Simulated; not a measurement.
# Co2C: a trial structure relaxed

Where does Co2C go from the start given, structure reported for this formula (Pnnm, No. 58)?

Program: an electronic-structure code. Level of theory: DFT PBE, scalar-relativistic, plane waves, PAW. These are calculated values, not measurements.

**1. Starting point**

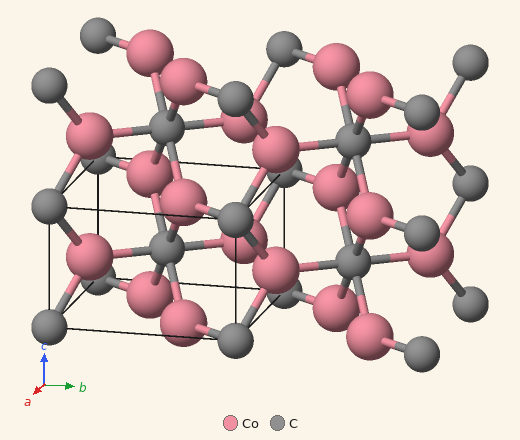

Start, viewed slightly off an axis; cobalt pink, carbon grey. 1×2×2 cells are drawn. Atoms on the faces are drawn again on the opposite ones.

Coordinates:

```xyz
6
Lattice="4.3707 0.0000 0.0000 0.0000 4.4465 0.0000 0.0000 0.0000 2.8969" Properties=species:S:1:pos:R:3 pbc="T T T"
Co    3.2431    2.9036    0.0000
Co    1.0577    3.7662    1.4485
Co    1.1276    1.5429    0.0000
Co    3.3130    0.6803    1.4485
C     0.0000    0.0000    0.0000
C     2.1854    2.2233    1.4485
```

**2. Probe: one point at the start**

The input, input.yaml:

```yaml
crystal:
  lattice:
    - [4.3707, 0.0, 0.0]
    - [0.0, 4.4465, 0.0]
    - [0.0, 0.0, 2.8969]
  atoms:
    - { symbol: Co, position: [0.742, 0.653, 0.0], spin: 3.0 }
    - { symbol: Co, position: [0.242, 0.847, 0.5], spin: 3.0 }
    - { symbol: Co, position: [0.258, 0.347, 0.0], spin: 3.0 }
    - { symbol: Co, position: [0.758, 0.153, 0.5], spin: 3.0 }
    - { symbol: C, position: [0.0, 0.0, 0.0] }
    - { symbol: C, position: [0.5, 0.5, 0.5] }
basis:
  ecutwfc: 420
kpoints:
  mp_grid: { grid: [4, 4, 6] }
hamiltonian:
  xc: pbe
scf:
  occupations: { method: gaussian, width: 0.1 }
  lower_state_search: "off"
output:
  forces: true
  stress: true
  eigenvalues: true
  populations: true
magnetization:
  spin_polarized: true
```

Run with:

```console
> dft run input.yaml --threads 1 --pin off --max-ram 2560MiB --backend cpu --events-out ev --progress --plain --runs-dir out
```

Output, shortened:

```text
Warning: RAYON_NUM_THREADS=1 ignored (pool sized by the plan → 1); use --threads N
[...]
Pseudopotentials: kind: paw
Pseudopotential: Co, paw, valence charge 17, recommended cutoff 420 eV (normal), Co.paw
Pseudopotential: C, paw, valence charge 4, recommended cutoff 420 eV (normal), C.paw
Functional definition: PBE
[...]
Crystal: 6 atoms, lattice volume = 56.299 Å³
Basis set: ecut = 420 eV, 1097 PW (Γ), exchange–correlation on 60×60×40 points (8 copies of the dense FFT grid, shifted against one another)
Bands: 53, of which v1, the nominal top of the filled ones, is band 38 counted from 1 (37 counted from 0)
Symmetry: 8 space group operations
Space group: Pnnm (ITA 58), of the structure as read, at distance tolerance 3.8e-5 Å
[...]
  atom   3  Co     0.21214894     0.06528320     0.00000000
  atom   4  Co     0.21214894    -0.06528320     0.00000000
  atom   5  C      0.00000000     0.00000000     0.00000000
  atom   6  C     -0.00000000    -0.00000000     0.00000000
[...]
--- Stress (GPa, compression-positive) ---
       -6.978206       0.000000       0.000000
        0.000000      -9.083307       0.000000
        0.000000       0.000000      -8.249817
  P = ⅓ Tr σ = -8.1038 GPa (-81.038 kbar)
--- Band table (eV; the first three rows and the last of 72) ---
[...]
--- Löwdin populations: 6 sites ---
  site symbol       q [e]    m [muB]
     0     Co     16.4601     0.0253
     1     Co     16.4601     0.0253
     2     Co     16.4601     0.0253
     3     Co     16.4601     0.0253
     4      C      4.7730    -0.0038
     5      C      4.7730    -0.0038
  spilling = 0.008077 (of n_electrons = 76.000000)
```

Wall time 27 s (1 thread of Intel Xeon Platinum 8375C at 2.90GHz (Ice Lake), shared host); peak memory 0.47 GiB.

By site:

```csv
atom,moment in the atom's sphere (μB),Löwdin electrons
Co1,0.02,16.46
Co2,0.02,16.46
Co3,0.02,16.46
Co4,0.02,16.46
C5,0.00,4.77
C6,0.00,4.77
```

The Löwdin counts miss 0.61 of the 76 electrons, which the atomic orbitals do not span, so they are no charges.

The probe gives pressure -8.1 GPa, largest force 0.22 eV/Å, gap on this mesh none (metal). Stress or forces are large, so a loose relaxation on a coarse mesh comes first.

(Part 1 of 3 ends here.)
